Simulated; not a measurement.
**Ga2N (quartet): one geometry, many settings**

What do other methods and options give for Ga2N (quartet) at this geometry, and how long do they take?

Method: the settings change from run to run; program: unnamed code, Gaussian basis.

52 further runs of the same task are left out: 44 that didn't finish, 8 set aside as unsound or not needed.

## 1. The geometry

The geometry is a PBE0/def2-TZVP stationary point (not a proven minimum). No spin-orbit coupling is included. The filled d shell of Ga may be among the frozen orbitals whatever the setting's name suggests; the logs give the count.

3 atoms, charge 0, spin multiplicity 4.

Atoms are counted from 1 here; the program's logs count them from 0.

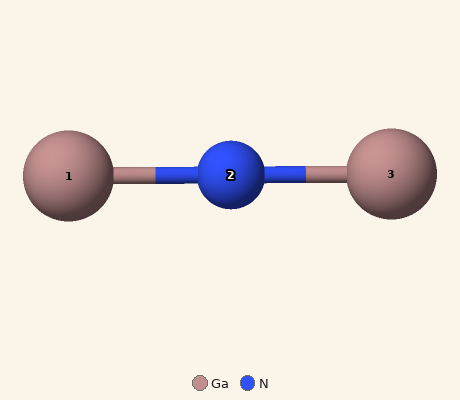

The structure; gallium pink, nitrogen blue; atoms are numbered from 1 in the order of the file.

## 2. MP2 on UHF/cc-pVDZ

in.yaml

```yaml
crystal:
  periodic: [false, false, false]
  atoms:
    - {symbol: Ga, position_ang: [0.000000, 0.000000, 1.910900]}
    - {symbol: N, position_ang: [0.000000, 0.000000, -0.007700]}
    - {symbol: Ga, position_ang: [0.000000, 0.000000, -1.903200]}
basis:
  gaussian: {orbitals: cc-pVDZ}
magnetization: {spin_polarized: true, initial_magnetization: 3}
hamiltonian: {pseudopotentials: {relativity: none}}
correlation: {method: mp2, electrons: outside_noble_gas}
output: {forces: true}
```

Command:

```bash
$ dft run in.yaml --threads 1 --pin off --events-out ev --progress --plain --max-ram 2393MiB
```

What it wrote (excerpt; [...] marks lines left out):

```text
Functional definition: HF
  name "HF"
  cite "Fock, Z. Phys. 61, 126 (1930) doi:10.1007/BF01340294"
  parent pbe
[...]
784 factors; integrals over basis functions are off by at most 3.9e-4 eV
[...]
mean field -106145.84781817 eV, -3900.7879590780 hartree, gradient 1.6e-6 eV, S^2 3.781765; 24 other end points of the search recorded, 0 dependent functions left out
29 core orbitals not correlated: weight in the atoms' cores, before any rotation towards them, 0.945 or more for the frozen orbitals, at most 0.074 for the correlated occupied ones
reference -106145.84781817 eV, -3900.7879590780 hartree; 7, 4 occupied and 32, 35 virtual orbitals, 784 factors
second order -5.41609943 eV of doubles, -0.00000000 eV of singles
[...]
Total energy: -106151.26391760 eV, -3900.9869970607 hartree
Atom 0 at     0.000000     0.000000     1.910900 Å, force     0.000000    -0.000000     0.140267 eV/Å
Atom 1 at     0.000000     0.000000    -0.007700 Å, force    -0.000000     0.000000     0.228242 eV/Å
Atom 2 at     0.000000     0.000000    -1.903200 Å, force     0.000000    -0.000000    -0.368509 eV/Å
Dipole moment:    -0.000000     0.000000     0.155200 e Å
```

Wall time 92 s (1 thread of Intel Xeon at 2.50GHz, shared host).

From the report: ⟨S²⟩ of the determinant 3.782 (pure quartet: 3.75).

## 3. MP2 on UHF/cc-pVDZ

Changes to in.yaml since step 2:

```diff
@@ -9,4 +9,2 @@
 magnetization: {spin_polarized: true, initial_magnetization: 3}
-hamiltonian: {pseudopotentials: {relativity: none}}
 correlation: {method: mp2, electrons: outside_noble_gas}
-output: {forces: true}
```

The command is unchanged.

What it wrote (excerpt; [...] marks lines left out):

```text
Functional definition: HF
  name "HF"
  cite "Fock, Z. Phys. 61, 126 (1930) doi:10.1007/BF01340294"
  parent pbe
[...]
784 factors; integrals over basis functions are off by at most 3.9e-4 eV
[...]
mean field -106145.84781817 eV, -3900.7879590780 hartree, gradient 1.6e-6 eV, S^2 3.781765; 24 other end points of the search recorded, 0 dependent functions left out
29 core orbitals not correlated: weight in the atoms' cores, before any rotation towards them, 0.945 or more for the frozen orbitals, at most 0.074 for the correlated occupied ones
reference -106145.84781817 eV, -3900.7879590780 hartree; 7, 4 occupied and 32, 35 virtual orbitals, 784 factors
second order -5.41609943 eV of doubles, -0.00000000 eV of singles
Total energy: -106151.26391760 eV, -3900.9869970607 hartree
```

Wall time 85 s (1 thread of Intel Xeon at 2.50GHz, shared host).

From the report: ⟨S²⟩ of the determinant 3.782 (pure quartet: 3.75).

## 4. HF/6-31G

in.yaml

```yaml
crystal:
  periodic: [false, false, false]
  atoms:
    - {symbol: Ga, position_ang: [0.000000, 0.000000, 1.910900]}
    - {symbol: N, position_ang: [0.000000, 0.000000, -0.007700]}
    - {symbol: Ga, position_ang: [0.000000, 0.000000, -1.903200]}
basis:
  gaussian: {orbitals: 6-31G, point_charges: [{charge: -0.50, position_ang: [3.451, 0.370, -0.510]}]}
magnetization: {spin_polarized: false, initial_magnetization: 3}
hamiltonian: {xc: hf, pseudopotentials: {relativity: none}}
output: {forces: true, orbitals: {seedname: orbitals}}
```

Launched as before.

What it wrote (excerpt; [...] marks lines left out):

```text
Functional definition: HF
  name "HF"
  cite "Fock, Z. Phys. 61, 126 (1930) doi:10.1007/BF01340294"
  parent pbe
[...]
638 factors; integrals over basis functions are off by at most 4.1e-4 eV
[...]
mean field -106129.62633797 eV, -3900.1918306758 hartree, gradient 3.8e-8 eV, S^2 3.750000; 8 other end points of the search recorded, 0 dependent functions left out
[...]
reference -106129.62633797 eV, -3900.1918306758 hartree; 36, 33 occupied and 31, 34 virtual orbitals, 638 factors
Total energy: -106129.62633797 eV, -3900.1918306758 hartree
Atom 0 at     0.000000     0.000000     1.910900 Å, force     0.098674    -0.024040    -0.984374 eV/Å
Atom 1 at     0.000000     0.000000    -0.007700 Å, force    -0.271743     0.040524     0.772842 eV/Å
Atom 2 at     0.000000     0.000000    -1.903200 Å, force     0.246002    -0.008667     0.281178 eV/Å
Dipole moment:     0.224911     0.049078     0.069853 e Å
```

Wall time 58 s (1 thread of Intel Xeon at 2.50GHz, shared host).

## 5. CISD/cc-pVDZ

in.yaml

```yaml
crystal:
  periodic: [false, false, false]
  atoms:
    - {symbol: Ga, position_ang: [0.000000, 0.000000, 1.910900]}
    - {symbol: N, position_ang: [0.000000, 0.000000, -0.007700]}
    - {symbol: Ga, position_ang: [0.000000, 0.000000, -1.903200]}
basis:
  gaussian: {orbitals: cc-pVDZ, fitting: {mean_field: def2-universal-jkfit}}
magnetization: {spin_polarized: false, initial_magnetization: 3}
hamiltonian: {pseudopotentials: {relativity: none}}
correlation: {active_space: {ras: {orbitals: [4, 3, 32], electrons: 11, max_holes: 2, max_particles: 2}, fixed_orbitals: true}}
scf: {lower_state_search: off}
```

Same command.

What it wrote:

```text
Functional definition: HF
  name "HF"
  cite "Fock, Z. Phys. 61, 126 (1930) doi:10.1007/BF01340294"
  parent pbe
  exchange = exact_x
  correlation = 0
these checks for a lower state are left out or cut short: stability, starts, cluster_reference, orbital_swaps, neighbouring_geometries, increment
609 factors; integrals over basis functions are off by at most 5.7e-2 eV
mean field evaluation 1: about -106143.7419 eV, gradient 1.5e1 eV
mean field evaluation 2: about -106143.7140 eV, gradient 1.5e1 eV
mean field evaluation 4: about -106144.6259 eV, gradient 5.4e-1 eV
mean field evaluation 8: about -106144.6167 eV, gradient 5.2e-2 eV
mean field -106145.63255427 eV, -3900.7800482754 hartree, gradient 4.1e-6 eV, S^2 3.750000; 0 other end points of the search recorded, 0 dependent functions left out
reference -106145.63255427 eV, -3900.7800482754 hartree; 36, 33 occupied and 32, 35 virtual orbitals, 609 factors
state -106151.41141817 eV, -3900.9924176068 hartree
Total energy: -106151.41141817 eV, -3900.9924176068 hartree
Checks for a lower state left out: stability, starts, cluster_reference, orbital_swaps, neighbouring_geometries, increment
```

Run time: 26 s. Hardware: 1 thread of Intel Xeon at 2.50GHz, shared host.

From the report: 56,664 determinants.

## 6. CCSDT(Q) on ROHF/STO-3G

in.yaml

```yaml
crystal:
  periodic: [false, false, false]
  atoms:
    - {symbol: Ga, position_ang: [0.000000, 0.000000, 1.910900]}
    - {symbol: N, position_ang: [0.000000, 0.000000, -0.007700]}
    - {symbol: Ga, position_ang: [0.000000, 0.000000, -1.903200]}
basis:
  gaussian: {orbitals: STO-3G}
magnetization: {spin_polarized: false, initial_magnetization: 3}
correlation: {method: ccsdt_q, electrons: outside_noble_gas}
scf: {lower_state_search: off}
```

The command is unchanged.

What it wrote (excerpt; [...] marks lines left out):

```text
Functional definition: HF
  name "HF"
  cite "Fock, Z. Phys. 61, 126 (1930) doi:10.1007/BF01340294"
  parent pbe
[...]
524 factors; integrals over basis functions are off by at most 4.6e-8 eV
[...]
mean field -104914.24716609 eV, -3855.5274699228 hartree, gradient 1.9e-6 eV, S^2 3.750000; 0 other end points of the search recorded, 0 dependent functions left out
29 core orbitals not correlated, not the lowest: weight in the atoms' cores, before any rotation towards them, 0.602 or more for the frozen orbitals, at most 0.412 for the correlated occupied ones
reference -104914.24716609 eV, -3855.5274699228 hartree; 7, 4 occupied and 5, 8 virtual orbitals, 524 factors
second order -1.81402335 eV of doubles, -0.02973874 eV of singles
cycle   1  -2.11021142 eV  change   -2.7e-1 eV  update   1.2e-1
[...]
cycle  27  -2.89098697 eV  change    9.3e-7 eV  update   7.7e-7
perturbative correction -0.01000172 eV, -0.0003675563 hartree
Total energy: -104917.14815477 eV, -3855.6340792907 hartree
Checks for a lower state left out: stability, starts, cluster_reference, orbital_swaps, neighbouring_geometries, increment
```

Run time: 8.5 s. Hardware: 1 thread of Intel Xeon at 2.50GHz, shared host.

From the report: correlation -2.9010 eV; T1 0.044; largest double amplitude 0.49.

## 7. All runs side by side

```
                           level         correlated  functions   energy (eV)   time
              MP2 on UHF/cc-pVDZ  outside noble gas         68  -106151.2639   92 s
              MP2 on UHF/cc-pVDZ  outside noble gas         68  -106151.2639   85 s
HF/6-31G (beside a point charge)                            67  -106129.6263   58 s
                    CISD/cc-pVDZ  outside noble gas         68  -106151.4114   26 s
         CCSDT(Q) on ROHF/STO-3G  outside noble gas         41  -104917.1482  8.5 s
```

## 8. What came out

| quantity | value |
| --- | --- |
| runs | 5 |
| quickest | CCSDT(Q) on ROHF/STO-3G, 8.5 s |
| slowest | MP2 on UHF/cc-pVDZ, 92 s |

**Reading.** Total energies in different bases, with other cores or another treatment of relativity can't be set against each other. MP2 on UHF/cc-pVDZ took 11 times as long as CCSDT(Q) on ROHF/STO-3G; the jobs differ in more than the method.
